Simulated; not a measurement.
## MnCuO2: single-point calculation (part 1 of 2)

MnCuO2 (8 atoms in the cell), computed with DFT PBEsol+U+J, scalar-relativistic, plane waves, PAW, U = 5 eV, J = 0.5 eV on Mn atom 1 d; U = 5 eV, J = 0.5 eV on Cu atom 2 d; U = 5 eV, J = 0.5 eV on Mn atom 5 d; U = 5 eV, J = 0.5 eV on Cu atom 6 d, spin-polarised.

The structure derives from an entry of the Crystallography Open Database. It belongs to a series of runs on one base structure; here: random orbitals: random, high filling. Figures and captions count atoms from 1; the log counts them from 0 in places.

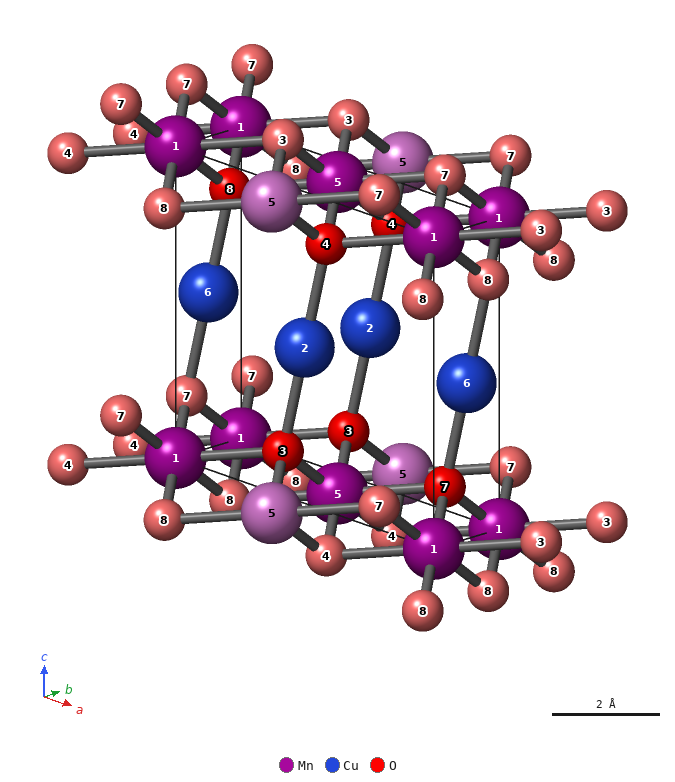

The structure (ball-and-stick view of the cell of the calculation, set on other vectors, seen slightly off an axis; neighbours outside the cell are drawn fainter; atoms are numbered from 1 in the order of the input).

## Input file
```yaml
crystal:
  lattice:
    - [5.5300005, 0.0, 0.0]
    - [5.5300005, 2.88400026, 0.0]
    - [-1.48671013, 0.0, 5.70755052]
  atoms:
    - { symbol: Mn, position: [0.0, 0.0, 0.0], spin: 5.0 }
    - { symbol: Cu, position: [0.5, 0.0, 0.5], spin: 1.0 }
    - { symbol: O, position: [0.416, 0.0, 0.143] }
    - { symbol: O, position: [0.584, 0.0, 0.857] }
    - { symbol: Mn, position: [0.0, 0.5, 0.0], spin: -5.0 }
    - { symbol: Cu, position: [0.5, 0.5, 0.5], spin: -1.0 }
    - { symbol: O, position: [0.416, 0.5, 0.143] }
    - { symbol: O, position: [0.584, 0.5, 0.857] }
basis:
  ecutwfc: 420
  ecutrho_ratio: 4
kpoints:
  mp_grid: { grid: [7, 7, 4] }
hamiltonian:
  xc: pbesol
  hubbard:
    sites:
      - { site: 0, l: d, u: 5.0, j: 0.5, starting_ns: [{ spin: up, occupation_matrix: s0up }, { spin: down, occupation_matrix: s0down }] }
      - { site: 1, l: d, u: 5.0, j: 0.5, starting_ns: [{ spin: up, occupation_matrix: s1up }, { spin: down, occupation_matrix: s1down }] }
      - { site: 4, l: d, u: 5.0, j: 0.5, starting_ns: [{ spin: up, occupation_matrix: s4up }, { spin: down, occupation_matrix: s4down }] }
      - { site: 5, l: d, u: 5.0, j: 0.5, starting_ns: [{ spin: up, occupation_matrix: s5up }, { spin: down, occupation_matrix: s5down }] }
    occupation_matrices:
      s0up:
        matrix:
          - [0.97, 0.0, 0.0, 0.0, 0.0]
          - [0.0, 0.97, 0.0, 0.0, 0.0]
          - [0.0, 0.0, 0.97, 0.0, 0.0]
          - [0.0, 0.0, 0.0, 0.97, 0.0]
          - [0.0, 0.0, 0.0, 0.0, 0.97]
      s0down:
        matrix:
          - [0.02, 0.0, 0.0, 0.0, 0.0]
          - [0.0, 0.02, 0.0, 0.0, 0.0]
          - [0.0, 0.0, 0.02, 0.0, 0.0]
          - [0.0, 0.0, 0.0, 0.02, 0.0]
          - [0.0, 0.0, 0.0, 0.0, 0.02]
      s1up:
        matrix:
          - [0.97, 0.0, 0.0, 0.0, 0.0]
          - [0.0, 0.97, 0.0, 0.0, 0.0]
          - [0.0, 0.0, 0.97, 0.0, 0.0]
          - [0.0, 0.0, 0.0, 0.97, 0.0]
          - [0.0, 0.0, 0.0, 0.0, 0.97]
      s1down:
        matrix:
          - [0.90564, -0.09406, -0.21039, -0.06188, 0.00743]
          - [-0.09406, 0.83253, -0.3075, -0.09044, 0.01085]
          - [-0.21039, -0.3075, 0.28218, -0.2023, 0.02428]
          - [-0.06188, -0.09044, -0.2023, 0.9105, 0.00714]
          - [0.00743, 0.01085, 0.02428, 0.00714, 0.96914]
      s4up:
        matrix:
          - [0.02, 0.0, 0.0, 0.0, 0.0]
          - [0.0, 0.02, 0.0, 0.0, 0.0]
          - [0.0, 0.0, 0.02, 0.0, 0.0]
          - [0.0, 0.0, 0.0, 0.02, 0.0]
          - [0.0, 0.0, 0.0, 0.0, 0.02]
      s4down:
        matrix:
          - [0.97, 0.0, 0.0, 0.0, 0.0]
          - [0.0, 0.97, 0.0, 0.0, 0.0]
          - [0.0, 0.0, 0.97, 0.0, 0.0]
          - [0.0, 0.0, 0.0, 0.97, 0.0]
          - [0.0, 0.0, 0.0, 0.0, 0.97]
      s5up:
        matrix:
          - [0.97, 0.0, 0.0, 0.0, 0.0]
          - [0.0, 0.36163, -0.12928, 0.28137, 0.3346]
          - [0.0, -0.12928, 0.94253, 0.05979, 0.0711]
          - [0.0, 0.28137, 0.05979, 0.83987, -0.15475]
          - [0.0, 0.3346, 0.0711, -0.15475, 0.78597]
      s5down:
        matrix:
          - [0.97, 0.0, 0.0, 0.0, 0.0]
          - [0.0, 0.97, 0.0, 0.0, 0.0]
          - [0.0, 0.0, 0.97, 0.0, 0.0]
          - [0.0, 0.0, 0.0, 0.97, 0.0]
          - [0.0, 0.0, 0.0, 0.0, 0.97]
    ns_hold: { iters: 12 }
scf:
  occupations: { method: gaussian, width: 0.05 }
  lower_state_search: "off"
  max_iter: 150
output:
  forces: true
  stress: true
  eigenvalues: true
  populations: true
  hubbard:
    sites:
      - { site: 0, l: d }
      - { site: 1, l: d }
      - { site: 4, l: d }
      - { site: 5, l: d }
magnetization:
  spin_polarized: true
```

Hardware: 4 threads of Arm Neoverse V1, 24 GiB of memory available, shared host.

Command:
```bash
dft run input.yaml --threads 4 --pin off --max-ram 6144MiB --backend cpu --events-out ev --progress --plain --runs-dir out
```

## What the program printed
```
Warning: crystal.symmetry: narrowed to the stabiliser of the occupation matrices — unitary ops 4 → 2, anti-unitary 4 → 0; lowered by the specified shells (site 1, l: d), (site 5, l: d); largest admitted image defect 4.4e-16, smallest excluded 6.6e-1 — at a splitting's scale: the group the occupation matrices' own texture admits
basis.fft_grid_basis auto: the FFT boxes are laid along the combinations [[1, -1, 0], [1, 0, 0], [0, 0, 1]] of the cell's own vectors, 2.884, 5.530 and 5.898 Å long. The dense box has 20×40×40 points. Along the cell's own vectors, as sized, it would have 40×45×40, 2.25 times as many. basis.fft_grid_basis: typed keeps the cell's own vectors: state it where this run's energies or levels are differenced outside the engine with another run's, or held beside a run that keeps those vectors.
Mn: projections on atomic orbitals take those of the free atom [Ne] 3s2 3p6 3d5 4s2, of charge +0.00 (hamiltonian.pseudopotentials.projection_atoms); the dataset's partial waves leave at most 9.0e-7 of an orbital's norm unspanned inside its sphere
Cu: projections on atomic orbitals take those of the free atom [Ne] 3s2 3p6 3d10 4s1, of charge +0.00 (hamiltonian.pseudopotentials.projection_atoms); the dataset's partial waves leave at most 2.0e-6 of an orbital's norm unspanned inside its sphere
O: projections on atomic orbitals take those of the free atom [He] 2s2 2p4, of charge +0.00 (hamiltonian.pseudopotentials.projection_atoms); the dataset's partial waves leave at most 1.9e-8 of an orbital's norm unspanned inside its sphere
Engine: dft, aarch64-unknown-linux-gnu
Pseudopotentials: kind: paw
Pseudopotential: Mn, paw, valence charge 15, recommended cutoff 420 eV (normal), Mn.paw
Pseudopotential: Cu, paw, valence charge 19, recommended cutoff 420 eV (normal), Cu.paw
Pseudopotential: O, paw, valence charge 6, recommended cutoff 420 eV (normal), O.paw
Functional definition: PBEsol
  exchange = pbesol_x
  correlation = pbesol_c
Crystal: 8 atoms, lattice volume = 91.027 Å³
Basis set: ecut = 420 eV, 1771 PW (Γ), FFT grids on a1−a2, a1, a3, exchange–correlation on 40×80×80 points (8 copies of the dense FFT grid, shifted against one another)
Bands: 63, of which v1, the nominal top of the filled ones, is band 46 counted from 1 (45 counted from 0)
Symmetry: 2 space group operations
k-points: 99 of 196
Non-local potential: Mn, projectors of the file, l = 0: 3, l = 1: 2, l = 2: 3, l = 3: 1
Non-local potential: Cu, projectors of the file, l = 0: 3, l = 1: 2, l = 2: 3, l = 3: 1
Non-local potential: O, projectors of the file, l = 0: 2, l = 1: 2, l = 2: 1
PAW form: soft (Blöchl's): semilocal exchange-correlation on the pseudo side does not see the compensation charge
PAW frozen core: Mn, regenerated for the run's functional, and the local potential with it (the file was generated under x = pbe(κ = 0.804, μ = 0.2195149727645171), c = pbe(β = 0.06672455060314922))
PAW frozen core: Cu, regenerated for the run's functional, and the local potential with it (the file was generated under x = pbe(κ = 0.804, μ = 0.2195149727645171), c = pbe(β = 0.06672455060314922))
PAW frozen core: O, regenerated for the run's functional, and the local potential with it (the file was generated under x = pbe(κ = 0.804, μ = 0.2195149727645171), c = pbe(β = 0.06672455060314922))
PAW one-centre angular grid: Mn, 590 points (default); XC on 64 Gauss nodes
PAW one-centre angular grid: Cu, 590 points (default); XC on 64 Gauss nodes
PAW one-centre angular grid: O, 110 points (default); XC on 64 Gauss nodes
Initial density: superposition of atomic densities (chi_scale 0.1, normalization cell, long waves kept (reshape's long-wave potential 0.39 eV rms))
Starting moments: Σ|m| = 12 μB on 4 of 8 sites
Initial wavefunctions: pseudopotential atomic-orbital guess
Functional: x = pbesol(κ = 0.804, μ = 0.12345679012345678), c = pbesol(β = 0.046)
SCF iter   1: F=—  HF=-23144.930973 eV  |F-HF|=—  |Δ(HF+E_count)|=         —  Δρ=7.97e-2 (↑7.90e-2 ↓7.97e-2)  dr2=1.62e1  dr2_m=1.32e0  M=-0.089 μB ∫|m|=9.860 μB  β_m=0.30  ethr=3.10e-3  ⟨swp⟩=5.3  Hψ=41774  notcnv=0  defer=290
preconditioner: auto → Kerker (q_TF=auto, 2.733 Å⁻¹)  [metal: Δε(μ)=0.001 eV  Ē_g=13.049 eV  σ=0.050 eV  W_gap=0.01  n_scr=30 (ndim 8)  ℏωp=30.1 eV  f_vac=0.001  D(μ)=8.40/eV (n_scr^D=98)]
spin=Collinear: Kerker preconditioning applied to the charge; magnetization (m = ρ↑ − ρ↓) channel mixes plain (no charge-response kernel on spin).
SCF iter   2: F=—  HF=-23143.800695 eV  |F-HF|=—  |Δ(HF+E_count)|=    1.13e0  Δρ=7.49e-2 (↑7.49e-2 ↓6.99e-2)  dr2=2.44e0  dr2_m=3.52e0  M=0.036 μB ∫|m|=8.997 μB  β_m=0.30  ethr=3.10e-3  ⟨swp⟩=3.0  Hψ=24406  notcnv=0  defer=1735
SCF iter   3: F=—  HF=-23143.942930 eV  |F-HF|=—  |Δ(HF+E_count)|=   1.42e-1  Δρ=4.00e-2 (↑3.79e-2 ↓4.00e-2)  dr2=1.68e0  dr2_m=7.88e-1  M=-0.213 μB ∫|m|=9.524 μB  β_m=0.30  ethr=2.65e-3  ⟨swp⟩=2.1  Hψ=19706  notcnv=0  defer=1811
SCF iter   4: F=—  HF=-23144.133448 eV  |F-HF|=—  |Δ(HF+E_count)|=   1.91e-1  Δρ=4.63e-2 (↑4.63e-2 ↓2.97e-2)  dr2=6.96e-1  dr2_m=1.02e0  M=0.171 μB ∫|m|=9.207 μB  β_m=0.30  ethr=1.82e-3  ⟨swp⟩=2.2  Hψ=13159  notcnv=0  defer=1818
SCF iter   5: F=—  HF=-23144.249162 eV  |F-HF|=—  |Δ(HF+E_count)|=   1.16e-1  Δρ=3.18e-2 (↑2.48e-2 ↓3.18e-2)  dr2=2.07e-1  dr2_m=5.93e-1  M=-0.038 μB ∫|m|=9.124 μB  β_m=0.30  ethr=7.57e-4  ⟨swp⟩=2.0  Hψ=15804  notcnv=0  defer=1795
SCF iter   6: F=—  HF=-23144.349782 eV  |F-HF|=—  |Δ(HF+E_count)|=   1.01e-1  Δρ=2.07e-2 (↑1.40e-2 ↓2.07e-2)  dr2=1.55e-1  dr2_m=2.10e-1  M=-0.091 μB ∫|m|=9.236 μB  β_m=0.30  ethr=2.25e-4  ⟨swp⟩=3.0  Hψ=20316  notcnv=0  defer=1800
SCF iter   7: F=—  HF=-23144.378558 eV  |F-HF|=—  |Δ(HF+E_count)|=   2.88e-2  Δρ=1.99e-2 (↑1.99e-2 ↓1.32e-2)  dr2=1.11e-1  dr2_m=2.14e-1  M=0.031 μB ∫|m|=9.102 μB  β_m=0.30  ethr=1.69e-4  ⟨swp⟩=2.0  Hψ=15957  notcnv=0  defer=1800
SCF iter   8: F=—  HF=-23144.391081 eV  |F-HF|=—  |Δ(HF+E_count)|=   1.25e-2  Δρ=9.42e-3 (↑8.96e-3 ↓9.42e-3)  dr2=4.27e-3  dr2_m=6.97e-2  M=-0.016 μB ∫|m|=9.164 μB  β_m=0.30  ethr=1.21e-4  ⟨swp⟩=2.1  Hψ=15837  notcnv=0  defer=1801
SCF iter   9: F=—  HF=-23144.401213 eV  |F-HF|=—  |Δ(HF+E_count)|=   1.01e-2  Δρ=8.07e-3 (↑8.07e-3 ↓6.80e-3)  dr2=6.98e-3  dr2_m=4.52e-2  M=-0.002 μB ∫|m|=9.143 μB  β_m=0.30  ethr=4.64e-6  ⟨swp⟩=2.0  Hψ=20569  notcnv=0  defer=1805
SCF iter  10: F=—  HF=-23144.406469 eV  |F-HF|=—  |Δ(HF+E_count)|=   5.26e-3  Δρ=5.01e-3 (↑5.01e-3 ↓4.97e-3)  dr2=5.50e-4  dr2_m=2.07e-2  M=-0.016 μB ∫|m|=9.154 μB  β_m=0.30  ethr=4.64e-6  ⟨swp⟩=2.0  Hψ=20651  notcnv=0  defer=1805
Mixer restart at iter 10: flushing history
spin-set hold released at iteration 10 (site moments contracting): the magnetisation degrees of freedom join the quasi-Newton model from the next iteration; the mixer history was flushed
SCF iter  11: F=—  HF=-23144.409110 eV  |F-HF|=—  |Δ(HF+E_count)|=   2.64e-3  Δρ=4.28e-3 (↑4.28e-3 ↓3.58e-3)  dr2=1.23e-3  dr2_m=1.28e-2  M=-0.008 μB ∫|m|=9.147 μB  β_m=0.65  ethr=5.98e-7  ⟨swp⟩=2.0  Hψ=19014  notcnv=0  defer=1805
SCF iter  12: F=—  HF=-23144.421743 eV  |F-HF|=—  |Δ(HF+E_count)|=   1.26e-2  Δρ=1.15e-2 (↑1.15e-2 ↓5.22e-3)  dr2=1.49e-1  dr2_m=2.25e-2  M=-0.086 μB ∫|m|=9.200 μB  β_m=0.40  ethr=5.98e-7  ⟨swp⟩=3.0  Hψ=24337  notcnv=0  defer=1805  recentre
SCF iter  13: F=—  HF=-23144.412302 eV  |F-HF|=—  |Δ(HF+E_count)|=   9.44e-3  Δρ=4.21e-4 (↑4.21e-4 ↓2.69e-4)  dr2=5.87e-4  dr2_m=4.67e-5  M=-0.012 μB ∫|m|=9.140 μB  β_m=0.40  ethr=5.98e-7  ⟨swp⟩=2.6  Hψ=23987  notcnv=0  defer=1799
Mixer restart at iter 13: flushing history
SCF iter  14: F=—  HF=-23144.444638 eV  |F-HF|=—  |Δ(HF+E_count)|=         —  Δρ=1.34e-3 (↑1.34e-3 ↓6.03e-4)  dr2=2.60e-3  dr2_m=4.42e-4  M=-0.008 μB ∫|m|=9.125 μB  β_m=0.40  ethr=5.98e-7  ⟨swp⟩=1.1  Hψ=12658  notcnv=0  defer=1795
SCF iter  15: F=—  HF=-23147.335768 eV  |F-HF|=—  |Δ(HF+E_count)|=    2.89e0  Δρ=1.79e-2 (↑1.60e-2 ↓1.79e-2)  dr2=3.97e-1  dr2_m=1.39e-1  M=0.000 μB ∫|m|=8.636 μB  β_m=0.11  ethr=5.98e-7  ⟨swp⟩=3.9  Hψ=27195  notcnv=0  defer=1795
SCF iter  16: F=—  HF=-23147.778472 eV  |F-HF|=—  |Δ(HF+E_count)|=   4.43e-1  Δρ=1.61e-2 (↑1.42e-2 ↓1.61e-2)  dr2=2.88e-1  dr2_m=1.26e-1  M=0.000 μB ∫|m|=8.585 μB  β_m=0.14  ethr=5.98e-7  ⟨swp⟩=2.2  Hψ=25144  notcnv=0  defer=1844
SCF iter  17: F=—  HF=-23148.189724 eV  |F-HF|=—  |Δ(HF+E_count)|=   4.11e-1  Δρ=1.01e-2 (↑9.23e-3 ↓1.01e-2)  dr2=1.33e-1  dr2_m=5.24e-2  M=0.000 μB ∫|m|=8.496 μB  β_m=0.19  ethr=5.98e-7  ⟨swp⟩=3.0  Hψ=26681  notcnv=0  defer=1844
SCF iter  18: F=—  HF=-23149.178112 eV  |F-HF|=—  |Δ(HF+E_count)|=   9.88e-1  Δρ=6.61e-3 (↑6.57e-3 ↓6.61e-3)  dr2=4.22e-2  dr2_m=1.93e-2  M=0.000 μB ∫|m|=8.319 μB  β_m=0.55  ethr=5.98e-7  ⟨swp⟩=3.1  Hψ=29420  notcnv=0  defer=1802
SCF iter  19: F=—  HF=-23149.796081 eV  |F-HF|=—  |Δ(HF+E_count)|=   6.18e-1  Δρ=1.35e-2 (↑1.20e-2 ↓1.35e-2)  dr2=1.88e-1  dr2_m=6.28e-2  M=0.000 μB ∫|m|=7.905 μB  β_m=0.78  ethr=5.98e-7  ⟨swp⟩=3.9  Hψ=34937  notcnv=0  defer=1785
SCF iter  20: F=—  HF=-23149.838599 eV  |F-HF|=—  |Δ(HF+E_count)|=   4.25e-2  Δρ=7.44e-3 (↑6.43e-3 ↓7.44e-3)  dr2=6.64e-2  dr2_m=1.58e-2  M=0.000 μB ∫|m|=7.900 μB  β_m=0.89  ethr=5.98e-7  ⟨swp⟩=2.5  Hψ=25303  notcnv=0  defer=1740
SCF iter  21: F=—  HF=-23149.848579 eV  |F-HF|=—  |Δ(HF+E_count)|=   9.98e-3  Δρ=3.32e-3 (↑3.32e-3 ↓3.04e-3)  dr2=2.09e-2  dr2_m=2.68e-4  M=0.000 μB ∫|m|=7.875 μB  β_m=0.68  ethr=5.98e-7  ⟨swp⟩=3.1  Hψ=25654  notcnv=0  defer=1740
SCF iter  22: F=—  HF=-23149.843743 eV  |F-HF|=—  |Δ(HF+E_count)|=   4.84e-3  Δρ=8.04e-4 (↑6.38e-4 ↓8.04e-4)  dr2=6.37e-4  dr2_m=1.49e-4  M=0.000 μB ∫|m|=7.868 μB  β_m=0.74  ethr=5.98e-7  ⟨swp⟩=2.3  Hψ=24062  notcnv=0  defer=1737
SCF iter  23: F=—  HF=-23149.843974 eV  |F-HF|=—  |Δ(HF+E_count)|=   2.31e-4  Δρ=5.01e-4 (↑5.01e-4 ↓3.29e-4)  dr2=3.08e-4  dr2_m=3.51e-5  M=0.000 μB ∫|m|=7.863 μB  β_m=0.84  ethr=5.98e-7  ⟨swp⟩=2.0  Hψ=20513  notcnv=0  defer=1736
SCF iter  24: F=—  HF=-23149.843976 eV  |F-HF|=—  |Δ(HF+E_count)|=   2.04e-6  Δρ=1.90e-4 (↑1.47e-4 ↓1.90e-4)  dr2=6.01e-5  dr2_m=6.04e-6  M=0.000 μB ∫|m|=7.861 μB  β_m=0.79  ethr=3.35e-7  ⟨swp⟩=2.1  Hψ=16137  notcnv=0  defer=1736
SCF iter  25: F=—  HF=-23149.843958 eV  |F-HF|=—  |Δ(HF+E_count)|=   1.79e-5  Δρ=8.43e-5 (↑6.62e-5 ↓8.43e-5)  dr2=1.14e-5  dr2_m=4.09e-7  M=0.000 μB ∫|m|=7.859 μB  β_m=0.89  ethr=6.53e-8  ⟨swp⟩=2.0  Hψ=18771  notcnv=0  defer=1736
SCF iter  26: F=—  HF=-23149.843960 eV  |F-HF|=—  |Δ(HF+E_count)|=   2.04e-6  Δρ=5.16e-5 (↑4.01e-5 ↓5.16e-5)  dr2=5.56e-6  dr2_m=1.20e-7  M=0.000 μB ∫|m|=7.859 μB  β_m=0.77  ethr=1.24e-8  ⟨swp⟩=2.0  Hψ=17516  notcnv=0  defer=1736
SCF iter  27: F=—  HF=-23149.843959 eV  |F-HF|=—  |Δ(HF+E_count)|=   9.09e-7  Δρ=1.26e-5 (↑1.26e-5 ↓1.03e-5)  dr2=1.16e-6  dr2_m=6.03e-9  M=0.000 μB ∫|m|=7.859 μB  β_m=0.79  ethr=6.05e-9  ⟨swp⟩=2.0  Hψ=15496  notcnv=0  defer=1736
SCF iter  28: F=—  HF=-23149.843959 eV  |F-HF|=—  |Δ(HF+E_count)|=   1.53e-7  Δρ=8.56e-6 (↑8.56e-6 ↓6.99e-6)  dr2=3.46e-7  dr2_m=1.08e-8  M=0.000 μB ∫|m|=7.859 μB  β_m=0.90  ethr=1.26e-9  ⟨swp⟩=1.8  Hψ=12844  notcnv=0  defer=1736
SCF iter  29: F=—  HF=-23149.843959 eV  |F-HF|=—  |Δ(HF+E_count)|=   3.60e-8  Δρ=5.14e-6 (↑4.90e-6 ↓5.14e-6)  dr2=1.28e-7  dr2_m=1.32e-9  M=0.000 μB ∫|m|=7.859 μB  β_m=0.77  ethr=3.76e-10  ⟨swp⟩=2.0  Hψ=17545  notcnv=0  defer=1736
SCF iter  30: F=—  HF=-23149.843959 eV  |F-HF|=—  |Δ(HF+E_count)|=   1.03e-8  Δρ=6.62e-6 (↑6.50e-6 ↓6.62e-6)  dr2=1.02e-7  dr2_m=2.45e-10  M=0.000 μB ∫|m|=7.859 μB  β_m=0.56  ethr=1.09e-10  ⟨swp⟩=9.5  Hψ=53415  notcnv=0
SCF iter  31: F=-23149.843959 eV  HF=-23149.843959 eV  |F-HF|=1.09e-10  |Δ(HF+E_count)|=   2.56e-8  Δρ=1.14e-6 (↑1.14e-6 ↓1.07e-6)  dr2=2.21e-9  dr2_m=3.17e-10  M=0.000 μB ∫|m|=7.859 μB  ethr=1.09e-10  ⟨swp⟩=3.2  Hψ=31492  notcnv=0
SCF 1 converged in 31 iterations: F = -23149.843959 eV  dr2 = 2.21e-9
  greatest PAW one-centre occupation: 1.002 electrons in one spin orbital (limit 2), on the Mn atom at site 0 (counted from 0), in its partial waves of l = 1
```

The run behind this (8 atoms in its input) took 60 s of wall time on 4 threads of Arm Neoverse V1. The machine was shared, and the program was a development build.
